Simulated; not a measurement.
**CaS (Oldhamite): convergence and level of theory in optics**

Settings are changed, step by step, from a base run on CaS (Oldhamite). The cell comes from an older database entry, whose edges can differ from later determinations, mostly by under a per cent.

Program: an electronic-structure code. Level of theory: DFT, PBE, plane-wave PAW, default files, scalar-relativistic, independent-particle optical response without local fields. Results are calculated unless marked as measured.

The database entry behind the starting cell differs from later determinations by our own check (0.1 to 0.3 % short, probably kX units), so it need not match the best structure at ambient conditions.

## Step 1: The structure

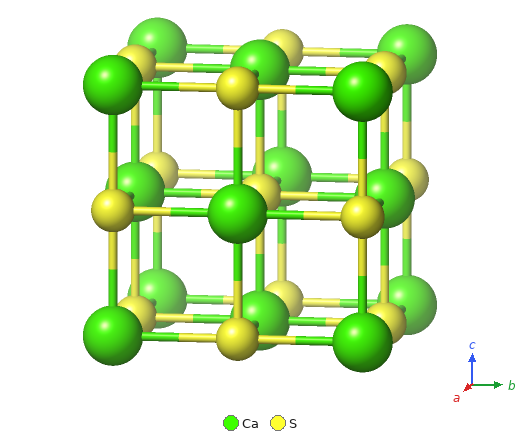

Start, viewed slightly off an axis; calcium green, sulfur yellow. This picture shows the conventional cell, with its axes. Some periodic images of atoms are drawn too.

## Step 2: Spectrum

With the density converged, the vertical transitions are summed over the zone.

Input file input.yaml:

```yaml
crystal:
  lattice:
    - [0.0, 2.843, 2.843]
    - [2.843, 0.0, 2.843]
    - [2.843, 2.843, 0.0]
  atoms:
    - { symbol: Ca, position: [0.0, 0.0, 0.0] }
    - { symbol: S, position: [0.5, 0.5, 0.5] }
kpoints:
  mp_grid: { grid: [7, 7, 7] }
scf:
  occupations: { method: fixed }
hamiltonian:
  xc: pbe
  pseudopotentials: { kind: paw }
output:
  optics:
    e_range: [0, 20]
    de: 0.05
    sigma: 0.1
    nscf_kmesh: { grid: [9, 9, 9] }
    bands: auto
```

On the command line:

```
$ dft run input.yaml --threads 2 --pin off --max-ram 5120MiB --backend cpu --events-out ev --progress --plain --runs-dir out
```

Numbers of over 12 decimals in the logs are rounded to 6 here.

The program printed:

```text
[...]
Crystal: 2 atoms, lattice volume = 45.958 Å³
Basis set: ecut = 420 eV, 893 PW (Γ)
Bands: 12, of which v1, the nominal top of the filled ones, is band 8 counted from 1 (7 counted from 0)
[...]
Space group: Fm-3m (ITA 225), of the structure as read, at distance tolerance 3.6e-5 Å
k-points: 20 of 343
[...]
preconditioner: auto → none  [insulator: Δε(μ)=2.413 eV  Ē_g=16.329 eV  n_scr=14 (ndim 8)  ℏωp=20.5 eV  f_vac=0.000  ε∞_Penn≈2.6]
[...]
SCF 1 converged in 9 iterations: F = -2723.260443 eV  dr2 = 9.48e-12
[...]
SCF converged after 9 iterations
Free energy (F): -2723.260443 eV
[...]
Fermi energy:    6.018164 eV
[...]
(head of the table of spectra)
# eps_inf(xx yy zz) = 5.460140 5.460140 5.460140
# eps_inf_bands = all
# eps_inf_summed_bands(xx yy zz) = 5.450796 5.450796 5.450796
# eps_inf_completed(xx yy zz) = 5.460140 5.460140 5.460140
# k_sum = mesh_cells
# eps2_relative_error = 0.0030
# eps_inf_relative_error = 0.0037
# f_sum_n_eff(xx yy zz) = 12.290783 12.290783 12.290783 of n_electrons = 16.000000
# f_sum_n_eff_momentum_only(xx yy zz) = 13.360788 13.360788 13.360788
# n_bands = 41
# n_bands_set_by = photon_energy
# valid_up_to_ev = 36.875218
# evaluated_top_ev = 80.600000
# all_electron_strengths = true
# band_completion = completed
# lanczos_steps = 6
# wanted_up_to_ev = 29.300000
# change_inside_cells = 0.0001 (estimated)
```

Run time: 11 s. Hardware: 2 threads of Arm Neoverse V2, shared host; peak memory 0.61 GiB; 21 s of CPU time.

This step gave:

* electronic dielectric constant ε∞, mean over x, y and z (by symmetry where fewer were run): 5.460
* absorption onset, first axis (α over 10⁴ cm⁻¹, or the direct gap if that lies higher): 3.189 eV
* main peak of Im epsilon, first axis: 6.245 eV
* centre of weight of the strongest loss peak in the window: 17.28 eV
* photocurrent from vertical transitions in a film 500 nm thick on a perfect mirror (two passes), AM1.5G, no front reflection, all carriers collected: 1.089 mA/cm²
* least direct gap on the mesh: 3.189 eV
* bands summed: 41
* spectra valid up to: 36.88 eV
* program's estimate of the k-sum error in Im epsilon: 0.3 %
* electrons in the f-sum: 12.29

The Im ε, any direction has structure finer than the step of the table below, so its rows give means over 2 eV, whole bins alone (the curve runs from 0 to 20 eV). Peaks (eV: height): 6.2: 8.26, 11.3: 2.45.

The Im ε, any direction by photon energy; means over each step:

| photon energy (eV) | Im ε, any direction |
| --- | --- |
| 2 | 1.4e-4 |
| 4 | 4.08 |
| 6 | 7.25 |
| 8 | 5.46 |
| 10 | 1.77 |
| 12 | 1.90 |
| 14 | 0.838 |
| 16 | 0.516 |
| 18 | 0.200 |

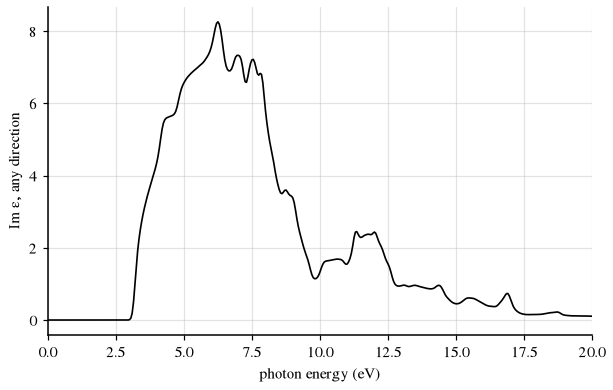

Im ε, any direction, plotted against photon energy.

## Step 3: Functional LDA

The cell stays as it is, so only the potential changes with the functional.

This step: DFT, LDA, plane-wave PAW, default files, scalar-relativistic, independent-particle optical response without local fields.

input.yaml, as its differences from that of step 2:

```diff
@@ -13,3 +13,3 @@
 hamiltonian:
-  xc: pbe
+  xc: lda
   pseudopotentials: { kind: paw }
```

The program printed:

```text
[...]
Crystal: 2 atoms, lattice volume = 45.958 Å³
Basis set: ecut = 420 eV, 893 PW (Γ)
Bands: 12, of which v1, the nominal top of the filled ones, is band 8 counted from 1 (7 counted from 0)
[...]
k-points: 20 of 343
[...]
SCF 1 converged in 8 iterations: F = -2646.663537 eV  dr2 = 6.96e-13
[...]
SCF converged after 8 iterations
Free energy (F): -2646.663537 eV
[...]
Fermi energy:    5.789105 eV
[...]
(head of the table of spectra)
# eps_inf(xx yy zz) = 5.776693 5.776693 5.776693
# eps_inf_bands = all
# eps_inf_summed_bands(xx yy zz) = 5.767284 5.767284 5.767284
# eps_inf_completed(xx yy zz) = 5.776693 5.776693 5.776693
# k_sum = mesh_cells
# eps2_relative_error = 0.0037
# eps_inf_relative_error = 0.0037
# f_sum_n_eff(xx yy zz) = 12.262542 12.262542 12.262542 of n_electrons = 16.000000
# f_sum_n_eff_momentum_only(xx yy zz) = 13.429151 13.429151 13.429151
# n_bands = 41
# n_bands_set_by = photon_energy
# valid_up_to_ev = 36.626403
# evaluated_top_ev = 79.900000
# all_electron_strengths = true
# band_completion = completed
# lanczos_steps = 6
# wanted_up_to_ev = 29.050000
# change_inside_cells = 0.0001 (estimated)
```

The job ended after 11 s (2 threads; peak memory 0.61 GiB; 20 s of CPU time).

Numbers from this step:

- electronic dielectric constant ε∞, mean over x, y and z (by symmetry where fewer were run): 5.777
- absorption onset, first axis (α over 10⁴ cm⁻¹, or the direct gap if that lies higher): 2.993 eV
- main peak of Im epsilon, first axis: 6.080 eV
- centre of weight of the strongest loss peak in the window: 17.21 eV
- photocurrent from vertical transitions in a film 500 nm thick on a perfect mirror (two passes), AM1.5G, no front reflection, all carriers collected: 1.896 mA/cm²
- least direct gap on the mesh: 2.993 eV
- spectra valid up to: 36.63 eV
- program's estimate of the k-sum error in Im epsilon: 0.37 %
- electrons in the f-sum: 12.26

The Im ε has structure finer than the step of the table below, so its rows give means over 2 eV, whole bins alone (the curve runs from 0 to 20 eV). Peaks (eV: height): base run 6.2: 8.26, 11.3: 2.45; functional LDA 6.1: 8.47, 11.2: 2.39.

The runs together. The Im ε by photon energy; means over each step:

| photon energy (eV) | base run | functional LDA |
| --- | --- | --- |
| 2 | 1.4e-4 | 0.0310 |
| 4 | 4.08 | 4.97 |
| 6 | 7.25 | 7.52 |
| 8 | 5.46 | 5.27 |
| 10 | 1.77 | 1.65 |
| 12 | 1.90 | 1.79 |
| 14 | 0.838 | 0.806 |
| 16 | 0.516 | 0.508 |
| 18 | 0.200 | 0.193 |

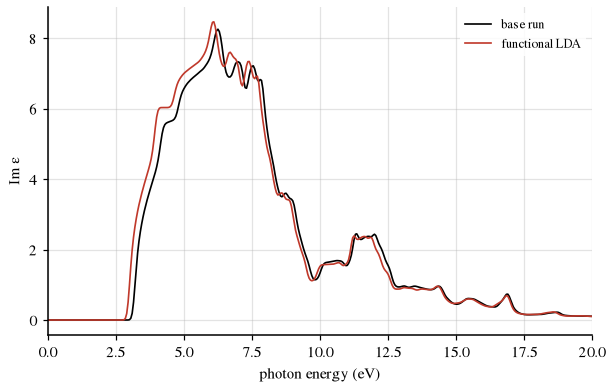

Im ε, plotted against photon energy.

ε∞ goes from 5.46 to 5.78, the least direct gap goes from 3.19 to 2.99 eV, the onset goes from 3.19 to 2.99 eV and the main peak goes from 6.25 to 6.08 eV, at about the same cost.

## Step 4: Settings drawn wide

Against step 2, at the same geometry, the search for a lower state changes.

A run with unusual but legal settings.

This step: DFT, PBE, plane-wave PAW, default files, scalar-relativistic, independent-particle optical response without local fields.

input.yaml, as its differences from that of step 3:

```diff
@@ -12,4 +12,5 @@
   occupations: { method: fixed }
+  lower_state_search: light
 hamiltonian:
-  xc: lda
+  xc: pbe
   pseudopotentials: { kind: paw }
```

The program printed:

```text
[...]
Crystal: 2 atoms, lattice volume = 45.958 Å³
Basis set: ecut = 420 eV, 893 PW (Γ)
Bands: 12, of which v1, the nominal top of the filled ones, is band 8 counted from 1 (7 counted from 0)
[...]
k-points: 20 of 343
[...]
SCF 1 converged in 9 iterations: F = -2723.260443 eV  dr2 = 9.48e-12
[...]
SCF converged after 9 iterations
Free energy (F): -2723.260443 eV
[...]
Fermi energy:    6.018164 eV
[...]
(head of the table of spectra)
# eps_inf(xx yy zz) = 5.460140 5.460140 5.460140
# eps_inf_bands = all
# eps_inf_summed_bands(xx yy zz) = 5.450796 5.450796 5.450796
# eps_inf_completed(xx yy zz) = 5.460140 5.460140 5.460140
# k_sum = mesh_cells
# eps2_relative_error = 0.0030
# eps_inf_relative_error = 0.0037
# f_sum_n_eff(xx yy zz) = 12.290783 12.290783 12.290783 of n_electrons = 16.000000
# f_sum_n_eff_momentum_only(xx yy zz) = 13.360788 13.360788 13.360788
# n_bands = 41
# n_bands_set_by = photon_energy
# valid_up_to_ev = 36.875218
# evaluated_top_ev = 80.600000
# all_electron_strengths = true
# band_completion = completed
# lanczos_steps = 6
# wanted_up_to_ev = 29.300000
# change_inside_cells = 0.0001 (estimated)
```

Elapsed: 11 s, on 2 threads; peak memory 0.62 GiB; 21 s of CPU time.

This step gave:

| Item | Value |
| --- | --- |
| electronic dielectric constant ε∞, mean over x, y and z (by symmetry where fewer were run) | 5.460 |
| absorption onset, first axis (α over 10⁴ cm⁻¹, or the direct gap if that lies higher) | 3.189 eV |
| main peak of Im epsilon, first axis | 6.245 eV |
| centre of weight of the strongest loss peak in the window | 17.28 eV |
| photocurrent from vertical transitions in a film 500 nm thick on a perfect mirror (two passes), AM1.5G, no front reflection, all carriers collected | 1.089 mA/cm² |
| least direct gap on the mesh | 3.189 eV |
| spectra valid up to | 36.88 eV |
| program's estimate of the k-sum error in Im epsilon | 0.3 % |
| electrons in the f-sum | 12.29 |

The Im ε has structure finer than the step of the table below, so its rows give means over 1 eV, whole bins alone (the curve runs from 0 to 20 eV). Peaks (eV: height): base run 6.2: 8.26, 11.3: 2.45; settings drawn wide 6.2: 8.26, 11.3: 2.45.

The runs together. The Im ε by photon energy; means over each step:

| photon energy (eV) | base run | settings drawn wide |
| --- | --- | --- |
| 2 | 0 | 0 |
| 3 | 0.703 | 0.703 |
| 4 | 4.46 | 4.46 |
| 5 | 6.41 | 6.41 |
| 6 | 7.55 | 7.55 |
| 7 | 7.02 | 7.02 |
| 8 | 5.68 | 5.68 |
| 9 | 3.01 | 3.01 |
| 10 | 1.46 | 1.46 |
| 11 | 1.87 | 1.87 |
| 12 | 2.19 | 2.19 |
| 13 | 1.03 | 1.03 |
| 14 | 0.908 | 0.908 |
| 15 | 0.560 | 0.560 |
| 16 | 0.472 | 0.472 |
| 17 | 0.434 | 0.434 |
| 18 | 0.164 | 0.164 |
| 19 | 0.156 | 0.156 |

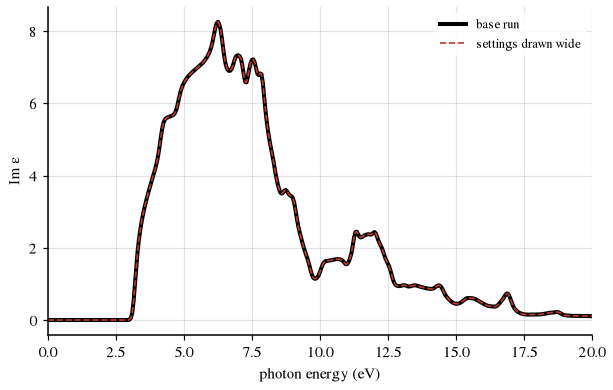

Im ε, plotted against photon energy.

ε∞ stays at 5.46, the least direct gap stays at 3.19 eV, the onset stays at 3.19 eV and the main peak stays at 6.25 eV, at about the same cost.

## Step 5: Settings drawn wide

A setting or two is moved away from the usual value to see whether the spectrum cares.

input.yaml, as its differences from that of step 4:

```diff
@@ -12,3 +12,4 @@
   occupations: { method: fixed }
-  lower_state_search: light
+  initial_density: { chi_scale: 0.1 }
+  eigensolver: { kind: davidson }
 hamiltonian:
@@ -23 +24,3 @@
     bands: auto
+basis:
+  ecutwfc: "700 eV"
```

The program printed:

```text
[...]
Crystal: 2 atoms, lattice volume = 45.958 Å³
Basis set: ecut = 700 eV, 1917 PW (Γ)
Bands: 12, of which v1, the nominal top of the filled ones, is band 8 counted from 1 (7 counted from 0)
[...]
k-points: 20 of 343
[...]
SCF 1 converged in 9 iterations: F = -2723.260905 eV  dr2 = 1.90e-12
[...]
SCF converged after 9 iterations
Free energy (F): -2723.260905 eV
[...]
Fermi energy:    6.018175 eV
[...]
(head of the table of spectra)
# eps_inf(xx yy zz) = 5.460183 5.460183 5.460183
# eps_inf_bands = all
# eps_inf_summed_bands(xx yy zz) = 5.450792 5.450792 5.450792
# eps_inf_completed(xx yy zz) = 5.460183 5.460183 5.460183
# k_sum = mesh_cells
# eps2_relative_error = 0.0030
# eps_inf_relative_error = 0.0037
# f_sum_n_eff(xx yy zz) = 12.290337 12.290337 12.290337 of n_electrons = 16.000000
# f_sum_n_eff_momentum_only(xx yy zz) = 13.361961 13.361961 13.361961
# n_bands = 41
# n_bands_set_by = photon_energy
# valid_up_to_ev = 36.874784
# evaluated_top_ev = 80.600000
# all_electron_strengths = true
# band_completion = completed
# lanczos_steps = 8
# wanted_up_to_ev = 29.300000
# change_inside_cells = 0.0001 (estimated)
```

Elapsed: 16 s, on 2 threads; peak memory 0.63 GiB.

Read-outs, printed or worked out from the files:

* spectra valid up to: 36.87 eV

The Im ε has structure finer than the step of the table below, so its rows give means over 1 eV, whole bins alone (the curve runs from 0 to 20 eV). Peaks (eV: height): base run 6.2: 8.26, 11.3: 2.45; settings drawn wide 6.2: 8.26, 11.3: 2.45.

The runs together. Table of Im ε by photon energy; means over each step:

| photon energy (eV) | base run | settings drawn wide |
| --- | --- | --- |
| 2 | 0 | 0 |
| 3 | 0.703 | 0.703 |
| 4 | 4.46 | 4.46 |
| 5 | 6.41 | 6.41 |
| 6 | 7.55 | 7.55 |
| 7 | 7.02 | 7.02 |
| 8 | 5.68 | 5.68 |
| 9 | 3.01 | 3.01 |
| 10 | 1.46 | 1.46 |
| 11 | 1.87 | 1.87 |
| 12 | 2.19 | 2.19 |
| 13 | 1.03 | 1.03 |
| 14 | 0.908 | 0.908 |
| 15 | 0.560 | 0.560 |
| 16 | 0.472 | 0.472 |
| 17 | 0.434 | 0.433 |
| 18 | 0.164 | 0.164 |
| 19 | 0.156 | 0.156 |

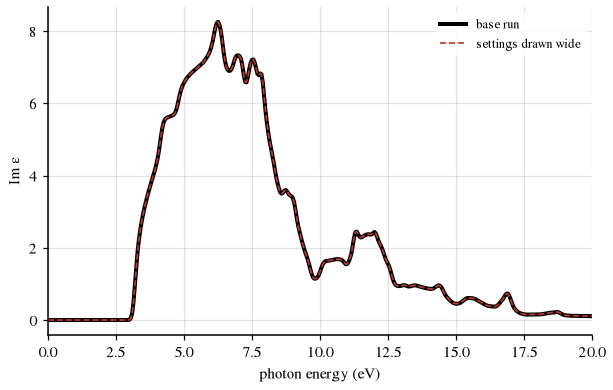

Im ε, plotted against photon energy.

ε∞ stays at 5.46, the least direct gap stays at 3.19 eV, the onset stays at 3.19 eV and the main peak stays at 6.25 eV, at 1.5 times the base run's time.

## Step 6: Cost and result

Times are for 2 threads of Arm Neoverse V2, shared host. Results by setting:

| no. | run | electronic dielectric constant ε∞, mean over x, y and z (by symmetry where fewer were run) | absorption onset, first axis (α over 10⁴ cm⁻¹, or the direct gap if that lies higher) (eV) | main peak of Im epsilon, first axis (eV) | time | memory (GiB) |
| --- | --- | --- | --- | --- | --- | --- |
| 1 | spectrum | 5.460 | 3.189 | 6.245 | 11 s | 0.61 |
| 2 | functional LDA | 5.777 | 2.993 | 6.080 | 11 s | 0.61 |
| 3 | settings drawn wide | 5.460 | 3.189 | 6.245 | 11 s | 0.62 |
| 4 | settings drawn wide | 5.460 | 3.189 | 6.245 | 16 s | 0.63 |

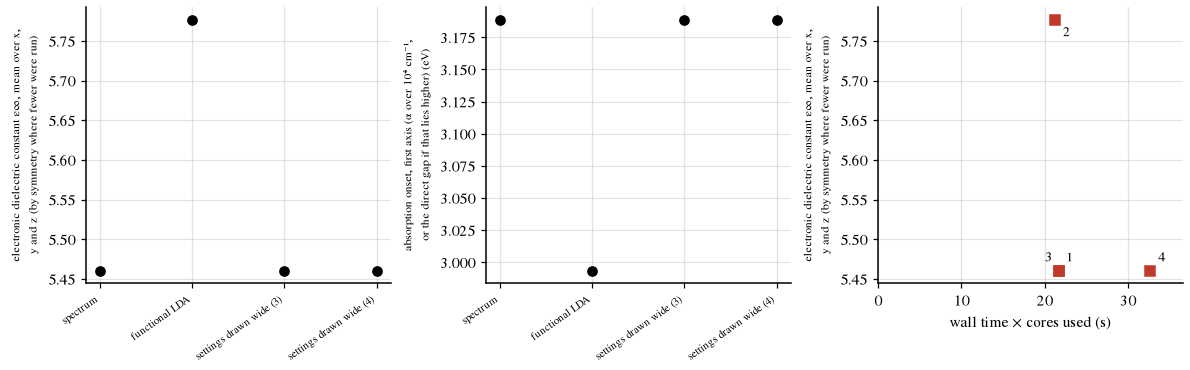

The series as plots; the last panel sets the first result against cost, with the runs numbered as in the table.

## Step 7: Summary of results

```json
{
  "electronic dielectric constant ε∞, mean over x, y and z (by symmetry where fewer were run) (independent particles)": "5.46",
  "absorption onset, first axis (α over 10⁴ cm⁻¹, or the direct gap if that lies higher)": "3.19 eV",
  "main peak of Im epsilon, first axis": "6.25 eV",
  "centre of weight of the strongest loss peak in the window, first axis": "17.3 eV",
  "photocurrent from vertical transitions in a film 500 nm thick on a perfect mirror (two passes), AM1.5G, no front reflection, all carriers collected": "1.09 mA/cm²"
}
```

**Reading.** ε∞ moves most in “functional LDA” (+6 %). It changes by under 1 % in “settings drawn wide” and “settings drawn wide”. Lines 0.1 eV wide carry a tail of absorption under the direct gap, past the threshold already at 3.10 eV. Across the runs of step 6 the electronic dielectric constant ε∞, mean over x, y and z (by symmetry where fewer were run) runs from 5.46 (spectrum) to 5.78 (functional LDA), while the wall time spans a factor of 1.5. Excitons and phonon-assisted transitions are missing, and so are local fields; PBE gaps are as a rule too small, which pulls the onset down and ε∞ up. In the base run ε includes the program's bounded estimate of what the bands above those summed add.

[Logs are printed without paths, hosts, clocks, repeated set-up lines and the standing remarks that a program may print on its own settings, such as how far it seeks lower states.]

[Hosts, paths, dates, database ids (printed as entryN), source tags and the programs' standing remarks are cut or masked in the printed files.]
